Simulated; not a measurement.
# Br_F in LiF (Fm-3m), charge −1

One charge state (−1) of a substitutional impurity in LiF (Fm-3m), run in a cell of 54 host atoms with 1 F taken out and 1 Br put in.

Program: an electronic-structure code. Level of theory: plane-wave PAW DFT, PBEsol; relaxation and single points of a defect supercell at fixed charge in a uniform background. Results are calculated unless marked as measured.

### Step 1. Set-up

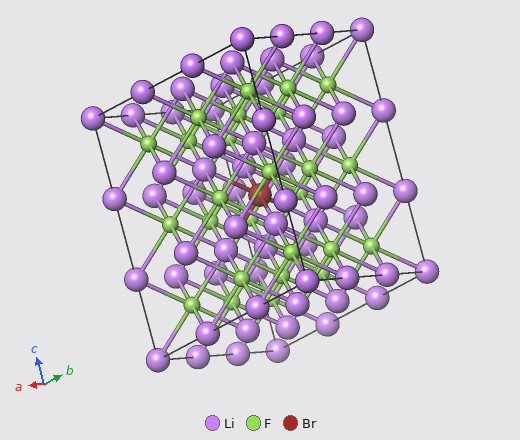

The starting structure, seen slightly off an axis (lithium purple, fluorine green, bromine red). Bonds to atoms that aren't drawn are left out. Some periodic images of atoms are drawn too.

The cell holds 54 atoms: 27 Li, 26 F and 1 Br. Its edges and angles: a = 8.499 Å, b = 8.499 Å, c = 8.499 Å, α = 60.0°, β = 60.0°, γ = 60.0°. It derives from LiF (space group Fm-3m). Nearest the centre at fractional (0.500, 0.500, 0.500): Br28 at 0.00 Å, Li29 at 2.00 Å, Li35 at 2.00 Å, Li51 at 2.00 Å, Li47 at 2.00 Å, Li45 at 2.00 Å, Li33 at 2.00 Å, F12 at 2.83 Å. The cell carries charge −1.

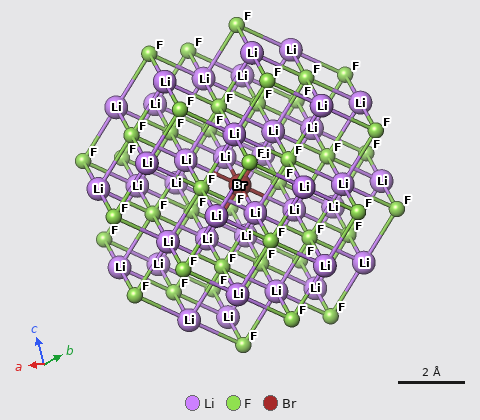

The atoms within 5 Å of the centre.

Structure file:

```xyz
54
Lattice="0.0000 6.0099 6.0099 6.0099 0.0000 6.0099 6.0099 6.0099 0.0000" Properties=species:S:1:pos:R:3 pbc="T T T"
Li    0.0000    0.0000    0.0000
F     2.0033    2.0033    2.0033
Li    2.0033    2.0033    0.0000
F     4.0066    4.0066    2.0033
Li    4.0066    4.0066    0.0000
F     6.0099    6.0099    2.0033
Li    2.0033    0.0000    2.0033
F     4.0066    2.0033    4.0066
Li    4.0066    2.0033    2.0033
F     6.0099    4.0066    4.0066
Li    6.0099    4.0066    2.0033
F     8.0132    6.0099    4.0066
Li    4.0066    0.0000    4.0066
F     6.0099    2.0033    6.0099
Li    6.0099    2.0033    4.0066
F     8.0132    4.0066    6.0099
Li    8.0132    4.0066    4.0066
F    10.0165    6.0099    6.0099
Li    0.0000    2.0033    2.0033
F     2.0033    4.0066    4.0066
Li    2.0033    4.0066    2.0033
F     4.0066    6.0099    4.0066
Li    4.0066    6.0099    2.0033
F     6.0099    8.0132    4.0066
Li    2.0033    2.0033    4.0066
F     4.0066    4.0066    6.0099
Li    4.0066    4.0066    4.0066
Br    6.0099    6.0099    6.0099
Li    6.0099    6.0099    4.0066
F     8.0132    8.0132    6.0099
Li    4.0066    2.0033    6.0099
F     6.0099    4.0066    8.0132
Li    6.0099    4.0066    6.0099
F     8.0132    6.0099    8.0132
Li    8.0132    6.0099    6.0099
F    10.0165    8.0132    8.0132
Li    0.0000    4.0066    4.0066
F     2.0033    6.0099    6.0099
Li    2.0033    6.0099    4.0066
F     4.0066    8.0132    6.0099
Li    4.0066    8.0132    4.0066
F     6.0099   10.0165    6.0099
Li    2.0033    4.0066    6.0099
F     4.0066    6.0099    8.0132
Li    4.0066    6.0099    6.0099
F     6.0099    8.0132    8.0132
Li    6.0099    8.0132    6.0099
F     8.0132   10.0165    8.0132
Li    4.0066    4.0066    8.0132
F     6.0099    6.0099   10.0165
Li    6.0099    6.0099    8.0132
F     8.0132    8.0132   10.0165
Li    8.0132    8.0132    8.0132
F    10.0165   10.0165   10.0165
```

The host's dielectric constants go in as inputs: 2.09 for the electrons alone, 9.46 with the ions, from a response run on this crystal (DFPT, PBEsol) at that run's own cell.

The cell's shortest repeat is 8.5 Å.

The run is spin-polarised, with the moment locked to 1 μB.

### Step 2. Relaxation, PBEsol

Random displacements of about 0.05 Å break the site symmetry at the start, so that the relaxation can reach a distorted minimum if there is one. Forces are taken at one point at (¼, ¼, ¼). The cell holds 1 electron more than the neutral one, with a uniform background that keeps it neutral on the whole. The electron count is odd, so at least one spin is unpaired; this run locks the moment at 1 μB.

The input, qm1_M1.relax/input.yaml:

```yaml
crystal:
  lattice:
    - [0.0, 2.00329385, 2.00329385]
    - [2.00329385, 0.0, 2.00329385]
    - [2.00329385, 2.00329385, 0.0]
  atoms:
    - { symbol: Li, position: [0.0, 0.0, 0.0] }
    - { symbol: F, position: [0.5, 0.5, 0.5] }
  supercell: [3, 3, 3]
  defects: [{ substitution: { at: 27, symbol: Br } }]
total_charge: -1
basis:
  ecutwfc: 420
  xc_grid: 2
hamiltonian:
  xc: pbesol
  pseudopotentials: { kind: paw, paw: { folder: soft_1 }, xc_functional: pbe }
kpoints:
  mp_grid: { grid: [1, 1, 1], shift: [0.25, 0.25, 0.25] }
magnetization:
  spin_polarized: true
  initial_magnetization: 1
  spin_locking: { lock_magnetization: hard }
scf:
  occupations: { method: fixed }
  max_iter: 80
output:
  forces: true
  charged_corrections: { epsilon: 2.09, static_epsilon: 9.46 }
relax:
  f_tol: 0.02
  max_steps: 80
  random_displacement: { amplitude: 0.05, seed: 5046 }
checkpoint:
  write: "../qm1_M1.relax.run"
  compress: false
  write_wavefunctions: true
  write_every: 100000
```

Launch:

```console
dft run input.yaml --threads 4 --pin off --max-ram 7536MiB --backend cpu --events-out ev --progress --plain --runs-dir out
```

Numbers of over 12 decimals in the logs are rounded to 6 here.

What it wrote:

```text
[... repeated set-up lines and file paths are left out, and long positions are rounded to six places ...]
Engine: dft, aarch64-unknown-linux-gnu
Pseudopotentials: kind: paw
Pseudopotential: Li, paw, valence charge 3, recommended cutoff 420 eV (normal), soft_1/Li.paw
Pseudopotential: F, paw, valence charge 7, recommended cutoff 420 eV (normal), soft_1/F.paw
Pseudopotential: Br, paw, valence charge 7, recommended cutoff 420 eV (normal), soft_1/Br.paw
Functional definition: PBEsol
  exchange = pbesol_x
  correlation = pbesol_c
Crystal: 54 atoms, lattice volume = 434.138 Å³
Basis set: ecut = 420 eV, 8441 PW (Γ), exchange–correlation on 120×120×120 points (8 copies of the dense FFT grid, shifted against one another)
Bands: 190, of which v1, the nominal top of the filled ones, is band 136 counted from 1 (135 counted from 0)
Symmetry: 1 space group operations
k-points: 1
Non-local potential: Li, projectors of the file, l = 0: 3, l = 1: 2, l = 2: 1
Non-local potential: F, projectors of the file, l = 0: 2, l = 1: 2, l = 2: 1
Non-local potential: Br, projectors of the file, l = 0: 2, l = 1: 2, l = 2: 2
PAW form: soft (Blöchl's): semilocal exchange-correlation on the pseudo side does not see the compensation charge
PAW frozen core: F, regenerated for the run's functional, and the local potential with it (the file was generated under x = pbe(κ = 0.804, μ = 0.219515), c = pbe(β = 0.066725))
PAW frozen core: Br, regenerated for the run's functional, and the local potential with it (the file was generated under x = pbe(κ = 0.804, μ = 0.219515), c = pbe(β = 0.066725))
PAW one-centre angular grid: Li, 110 points (default); XC on 64 Gauss nodes
PAW one-centre angular grid: F, 110 points (default); XC on 64 Gauss nodes
PAW one-centre angular grid: Br, 110 points (default); XC on 64 Gauss nodes
Initial density: superposition of atomic densities (chi_scale 0.1, normalization cell, long waves kept (reshape's long-wave potential 0.19 eV rms))
Starting moments: Σ|m| = 1 μB on 54 of 54 sites
Initial wavefunctions: pseudopotential atomic-orbital guess
Functional: x = pbesol(κ = 0.804, μ = 0.123457), c = pbesol(β = 0.046)
SCF iter   1: F=—  HF=-29098.807479 eV  |F-HF|=—  |Δ(HF+E_count)|=         —  Δρ=3.85e-2 (↑3.75e-2 ↓3.85e-2)  dr2=2.16e1  dr2_m=5.39e-2  M=1.000 μB ∫|m|=1.012 μB  β_m=0.30  ethr=3.10e-3  ⟨swp⟩=5.0  Hψ=1306  notcnv=0  defer=102
preconditioner: auto → Resta (q_TF=auto, 2.522 Å⁻¹)  ε∞=3.4  [insulator: Δε(μ)=0.079 eV  Ē_g=14.722 eV  n_scr=112 (ndim 8)  ℏωp=22.8 eV  f_vac=0.000  ε∞_Penn≈3.4]
spin=Collinear: Resta preconditioning applied to the charge; magnetization (m = ρ↑ − ρ↓) channel mixes plain (no charge-response kernel on spin).
SCF iter   2: F=—  HF=-29096.251159 eV  |F-HF|=—  |Δ(HF+E_count)|=    2.56e0  Δρ=2.29e-2 (↑2.06e-2 ↓2.29e-2)  dr2=6.35e0  dr2_m=1.33e-2  M=1.000 μB ∫|m|=1.006 μB  β_m=0.45  ethr=3.10e-3  ⟨swp⟩=2.0  Hψ=496  notcnv=0  defer=101
SCF iter   3: F=—  HF=-29096.612136 eV  |F-HF|=—  |Δ(HF+E_count)|=   3.61e-1  Δρ=9.79e-3 (↑8.77e-3 ↓9.79e-3)  dr2=1.23e0  dr2_m=2.89e-3  M=1.000 μB ∫|m|=1.016 μB  β_m=0.62  ethr=2.34e-3  ⟨swp⟩=2.0  Hψ=419  notcnv=0  defer=100
SCF iter   4: F=—  HF=-29096.579422 eV  |F-HF|=—  |Δ(HF+E_count)|=   3.27e-2  Δρ=2.06e-3 (↑2.06e-3 ↓1.87e-3)  dr2=3.64e-2  dr2_m=2.18e-4  M=1.000 μB ∫|m|=1.029 μB  β_m=0.66  ethr=4.52e-4  ⟨swp⟩=3.5  Hψ=571  notcnv=0  defer=102
SCF iter   5: F=—  HF=-29096.587587 eV  |F-HF|=—  |Δ(HF+E_count)|=   8.16e-3  Δρ=9.09e-4 (↑9.09e-4 ↓8.59e-4)  dr2=9.60e-3  dr2_m=5.67e-5  M=1.000 μB ∫|m|=1.029 μB  β_m=0.69  ethr=1.34e-5  ⟨swp⟩=2.5  Hψ=508  notcnv=0  defer=105
SCF iter   6: F=—  HF=-29096.589819 eV  |F-HF|=—  |Δ(HF+E_count)|=   2.23e-3  Δρ=2.61e-4 (↑2.61e-4 ↓2.38e-4)  dr2=1.16e-3  dr2_m=1.26e-5  M=1.000 μB ∫|m|=1.029 μB  β_m=0.69  ethr=3.54e-6  ⟨swp⟩=2.0  Hψ=548  notcnv=0  defer=105
SCF iter   7: F=—  HF=-29096.589919 eV  |F-HF|=—  |Δ(HF+E_count)|=   9.98e-5  Δρ=8.16e-5 (↑8.16e-5 ↓5.55e-5)  dr2=1.26e-4  dr2_m=2.09e-6  M=1.000 μB ∫|m|=1.029 μB  β_m=0.84  ethr=4.27e-7  ⟨swp⟩=2.0  Hψ=455  notcnv=0  defer=105
SCF iter   8: F=—  HF=-29096.589920 eV  |F-HF|=—  |Δ(HF+E_count)|=   2.95e-7  Δρ=2.48e-5 (↑2.48e-5 ↓1.52e-5)  dr2=1.22e-5  dr2_m=2.98e-7  M=1.000 μB ∫|m|=1.029 μB  β_m=0.90  ethr=4.65e-8  ⟨swp⟩=2.0  Hψ=451  notcnv=0  defer=105
SCF iter   9: F=—  HF=-29096.589917 eV  |F-HF|=—  |Δ(HF+E_count)|=   2.06e-6  Δρ=1.39e-5 (↑1.39e-5 ↓1.15e-5)  dr2=2.63e-6  dr2_m=5.03e-8  M=1.000 μB ∫|m|=1.029 μB  β_m=0.81  ethr=3.69e-9  ⟨swp⟩=3.0  Hψ=824  notcnv=0
SCF iter  10: F=-29096.589917 eV  HF=-29096.589917 eV  |F-HF|=3.68e-9  |Δ(HF+E_count)|=   6.95e-7  Δρ=3.86e-6 (↑3.69e-6 ↓3.86e-6)  dr2=1.56e-7  dr2_m=2.23e-9  M=1.000 μB ∫|m|=1.029 μB  ethr=9.69e-10  ⟨swp⟩=3.0  Hψ=744  notcnv=0
SCF 1 converged in 10 iterations: F = -29096.589917 eV  dr2 = 1.56e-7
  greatest PAW one-centre occupation: 1.000 electrons in one spin orbital (limit 2), on the Li atom at site 46 (counted from 0), in its partial waves of l = 0
relax step   1: F+E_penalty+E_count = -29096.58991680 eV  Δ(F+E_penalty+E_count) = +0.000e0 eV  max|allowed force component| = 4.373e0 eV/Å  Δτ_max = 0.0000 Å  (10 SCF iters, dr2 threshold 1.00e-5 eV, accepted)
[... the SCF cycles and remarks between the steps are left out from here to the last step ...]
relax step   2: F+E_penalty+E_count = -29098.34564161 eV  Δ(F+E_penalty+E_count) = -1.756e0 eV  max|allowed force component| = 2.338e0 eV/Å  Δτ_max = 0.1170 Å  (5 SCF iters, dr2 threshold 1.00e-4 eV, accepted)
relax step   3: F+E_penalty+E_count = -29099.35136270 eV  Δ(F+E_penalty+E_count) = -1.006e0 eV  max|allowed force component| = 1.658e-1 eV/Å  Δτ_max = 0.1781 Å  (5 SCF iters, dr2 threshold 1.00e-4 eV, accepted)
relax step   4: F+E_penalty+E_count = -29099.36490065 eV  Δ(F+E_penalty+E_count) = -1.354e-2 eV  max|allowed force component| = 2.115e-2 eV/Å  Δτ_max = 0.0264 Å  (6 SCF iters, dr2 threshold 1.72e-6 eV, accepted)
SCF iter   1: F=—  HF=-29099.364439 eV  |F-HF|=—  |Δ(HF+E_count)|=         —  Δρ=2.16e-4 (↑1.92e-4 ↓2.16e-4)  dr2=3.18e-4  dr2_m=1.08e-6  M=1.000 μB ∫|m|=1.028 μB  β_m=0.30  ethr=1.14e-6  ⟨swp⟩=4.0  Hψ=693  notcnv=0  defer=105
SCF iter   2: F=—  HF=-29099.364505 eV  |F-HF|=—  |Δ(HF+E_count)|=   6.58e-5  Δρ=1.56e-4 (↑1.39e-4 ↓1.56e-4)  dr2=1.75e-4  dr2_m=5.78e-7  M=1.000 μB ∫|m|=1.028 μB  β_m=0.65  ethr=1.17e-7  ⟨swp⟩=1.0  Hψ=396  notcnv=0  defer=94
SCF iter   3: F=—  HF=-29099.364606 eV  |F-HF|=—  |Δ(HF+E_count)|=   1.01e-4  Δρ=1.28e-5 (↑1.22e-5 ↓1.28e-5)  dr2=1.67e-6  dr2_m=4.54e-9  M=1.000 μB ∫|m|=1.028 μB  β_m=0.65  ethr=6.46e-8  ⟨swp⟩=2.0  Hψ=557  notcnv=0  defer=94
SCF iter   4: F=—  HF=-29099.365166 eV  |F-HF|=—  |Δ(HF+E_count)|=   5.60e-4  Δρ=6.05e-6 (↑6.03e-6 ↓6.05e-6)  dr2=3.06e-7  dr2_m=1.35e-9  M=1.000 μB ∫|m|=1.028 μB  β_m=0.74  ethr=6.15e-10  ⟨swp⟩=2.0  Hψ=500  notcnv=0  defer=94
SCF iter   5: F=-29099.365167 eV  HF=-29099.365167 eV  |F-HF|=2.47e-8  |Δ(HF+E_count)|=   2.67e-7  Δρ=1.58e-6 (↑1.50e-6 ↓1.58e-6)  dr2=2.46e-8  dr2_m=7.98e-11  M=1.000 μB ∫|m|=1.028 μB  ethr=3.69e-11  ⟨swp⟩=3.0  Hψ=930  notcnv=0
SCF 5 converged in 5 iterations: F = -29099.365167 eV  dr2 = 2.46e-8
relax step   5: F+E_penalty+E_count = -29099.36516675 eV  Δ(F+E_penalty+E_count) = -2.661e-4 eV  max|allowed force component| = 1.961e-3 eV/Å  Δτ_max = 0.0060 Å  (5 SCF iters, accepted)
NSCF: frozen V_eff on 1 k-points
the band table was solved once a step of the walk had ended and its energy, with any forces and stress, was formed, with the checks that follow a solve (1870 applications of the Hamiltonian). They found nothing against the state; [...]
SCF converged after 5 iterations
Magnetization: 1.0000 μB (136.0000 up, 135.0000 down)
Absolute magnetization: 1.0313 μB (∫|ρ↑−ρ↓|, with the PAW one-centre terms)
Spin contamination: 0.0004 ħ² per cell (⟨S²⟩ above its minimum at these occupations)
Per-site moments (μB) at R_I (Å): [(0.00608515, 0.807614), (0.00368996, 0.825572), (0.00611558, 0.799100), [... 51 left out ...]
Free energy (F): -29099.365167 eV
Harris-Foulkes:  -29099.365167 eV  (|F-HF|=2.47e-8)
Internal energy: -29099.365167 eV  (E = F + TS)
E sigma→0 (E₀):  -29099.365167 eV
Fermi energy:    10.685041 (↑ 10.685041, ↓ 3.052421) eV
--- Per-component energies (eV) ---
  E_band       = -3009.520918
  E_kinetic    = 5795.441805
  E_local      = -17075.975976  (includes V_loc(G=0)·N_el)
  E_nonlocal   = 1808.980184
  E_hartree    = 5918.521069
  E_xc         = -2453.439365
  E_vxc        = -3027.350288  (∫ρ·V_xc dr)
  E_paw        = -8037.356560  (= ΣΔE_a)
  E_vpaw       = -2347.682185  (= ΣTr[D̂ρ^β])
  E_aug_tail   = 0.025653  (compensation charges beyond the density's cutoff)
  E_ewald      = -15056.757757
  E_core_change = 1.195780  (= ΣΔE_core)
  E_smearing   = -0.000000  (= −TS)
  E_closure    = 0.000000  (closes the sum)
  E_deformation_potential = -16.211720  (in the stress; not in F)
  Σ components = -29099.365167   (vs F -29099.365167, Δ=0.00e0)
--- Forces (eV/Å), atoms counted from 1 ---
  atom   1  Li     0.00002516    -0.00011041    -0.00025783
  atom   2  F      0.00093747     0.00064981    -0.00039714
  [... 7 atoms left out ...]
  atom  10  F      0.00075557     0.00065535     0.00012440
  [... 13 atoms left out ...]
  atom  24  F      0.00054894    -0.00177304     0.00136312
  [... 3 atoms left out ...]
  atom  28  Br    -0.00009093     0.00028802    -0.00039447
  atom  29  Li     0.00014043     0.00061381    -0.00069313
  [... 2 atoms left out ...]
  atom  32  F     -0.00073149     0.00129529    -0.00128397
  atom  33  Li    -0.00053869    -0.00052757     0.00089009
  [... 1 atom left out ...]
  atom  35  Li     0.00024993    -0.00016510    -0.00083077
  [... 9 atoms left out ...]
  atom  45  Li    -0.00020636     0.00069827     0.00087334
  [... 1 atom left out ...]
  atom  47  Li     0.00029755     0.00045224    -0.00057048
  [... 3 atoms left out ...]
  atom  51  Li    -0.00009814    -0.00047819     0.00038879
  [... 3 atoms left out ...]
  max |Σ_I F_I| component: 1.30e-4 eV/Å
--- Charged-cell corrections in eV (Makov–Payne, q = -1.000 e, ε = 9.460) ---
  F (periodic)     = -29099.365167  (uncorrected; the corrections below are reported, never added to it)
  E_corr1          = +0.290309  (monopole, q²α_M/2εL)
  F Makov-Payne    = -29099.074857  (F + E_corr1; no measured alignment; for a localised charge, not one spread in a band: unchecked)
  no potential alignment in this run, which stands beside a crystal: run the host's input off dft write-host-input, and read the two finished runs by dft place-levels (neither reads a slab, a wire or a sheet, whose cell leaves a vacuum)
--- Band table (eV) ---
  k-point 0 ↑: bands = ["-38.8735", "-38.8628", "-38.8610", "-38.8608", [... 182 left out ...] "18.6476", "18.6478", "18.7110", "19.1268"]
  k-point 0 ↓: bands = ["-38.8585", "-38.8479", "-38.8462", "-38.8460", [... 182 left out ...] "18.7639", "18.7641", "18.8285", "19.2409"]
--- Relaxed structure (5 steps of the walk, 5 accepted, 0 SCFs on fresh bases) ---
  F+E_penalty+E_count = -29099.36516675 eV   max|allowed force component| = 1.961e-3 eV/Å
  atoms:
    - { symbol: Li, position: [0.000188, 5.3206505919944385e-5, -0.000243] }
    - { symbol: F, position: [0.166748, 0.166608, 0.166268] }
    [... 7 atoms left out ...]
    - { symbol: F, position: [0.158326, 0.499956, 0.499628] }
    [... 13 atoms left out ...]
    - { symbol: F, position: [0.500210, 0.158062, 0.841704] }
    [... 3 atoms left out ...]
    - { symbol: Br, position: [0.500188, 0.500048, 0.499758] }
    - { symbol: Li, position: [0.312510, 0.312464, 0.687207] }
    [... 2 atoms left out ...]
    - { symbol: F, position: [0.500163, 0.842025, 0.157828] }
    - { symbol: Li, position: [0.312415, 0.687519, 0.312266] }
    [... 1 atom left out ...]
    - { symbol: Li, position: [0.312810, 0.687724, 0.687356] }
    [... 9 atoms left out ...]
    - { symbol: Li, position: [0.687491, 0.312401, 0.312132] }
    [... 1 atom left out ...]
    - { symbol: Li, position: [0.687901, 0.312545, 0.687313] }
    [... 3 atoms left out ...]
    - { symbol: Li, position: [0.687848, 0.687648, 0.312283] }
    [... 3 atoms left out ...]
```

Elapsed: 37 s, on 4 threads of Arm Neoverse V1, shared host; peak memory 1.2 GiB; 2.4 min of CPU time.

Relaxation path:

```csv
step,energy less that of the first step (eV),largest force component (eV/Å)
1,0.0000,4.3728
2,-1.7557,2.3382
3,-2.7614,0.1658
4,-2.7750,0.0212
5,-2.7752,0.0020
```

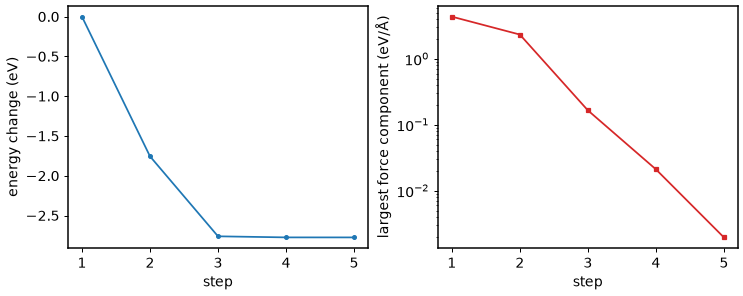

Energy and largest force along the relaxation.

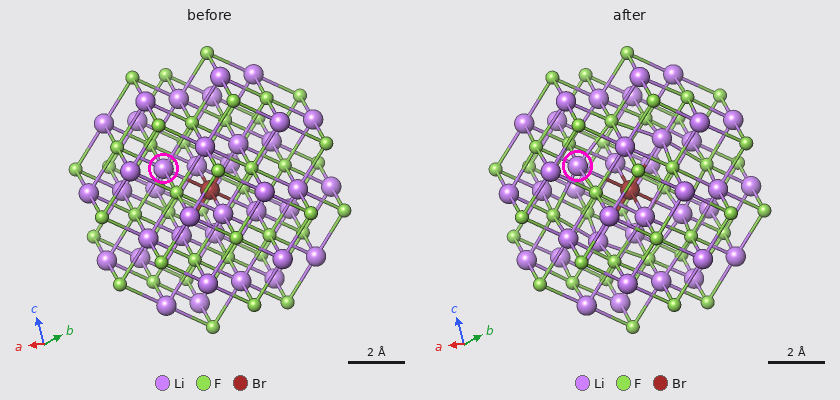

Before and after: the atoms that start within 5 Å of the centre. Li47, which moves most, is ringed if it is among them.

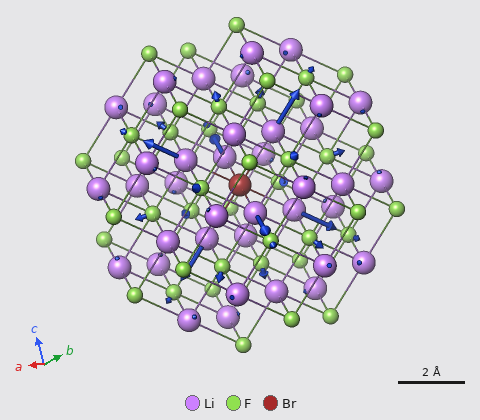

Displacements in the relaxation from the typed sites near the centre, exaggerated; the longest in the cell stands for 0.25 Å.

The atoms that moved most (Å, from the sites as typed, ahead of the random displacement):

```csv
atom,dx,dy,dz,length
Li47,0.000,0.252,0.001,0.252
Li35,0.252,0.001,0.002,0.252
Li45,-0.252,-0.002,-0.002,0.252
Li51,0.001,0.001,0.252,0.252
Li33,0.000,-0.252,-0.002,0.252
Li29,-0.001,-0.001,-0.252,0.252
F10,-0.001,-0.052,-0.052,0.073
F22,-0.052,-0.001,-0.052,0.073
```

The largest force component ends at 0.0020 eV/Å, within the tolerance of 0.02 eV/Å. The energy fell by 2.78 eV, counted from the randomly displaced start.

Neighbours of Br28 at the end:

```csv
atom,distance (Å)
Li51,2.255
Li29,2.255
Li33,2.255
Li47,2.255
Li45,2.255
Li35,2.255
F46,2.906
F44,2.906
F32,2.906
F34,2.906
F16,2.906
F30,2.906
F40,2.906
F26,2.906
F24,2.906
F12,2.906
```

(Continued in part 2 of 2.)

[Logs are printed without paths, hosts, clocks, repeated set-up lines and the standing remarks that a program may print on its own settings, such as how far it seeks lower states.]

[Hosts, paths, dates, database ids (printed as entryN), source tags and the programs' standing remarks are cut or masked in the printed files.]

[A defect's name tells the site on which it was built; relaxed atoms can leave that site.]

[For some hosts the program warned that the k-mesh of the response run may be too coarse for force constants and the static dielectric constant; such warnings are not shown here.]
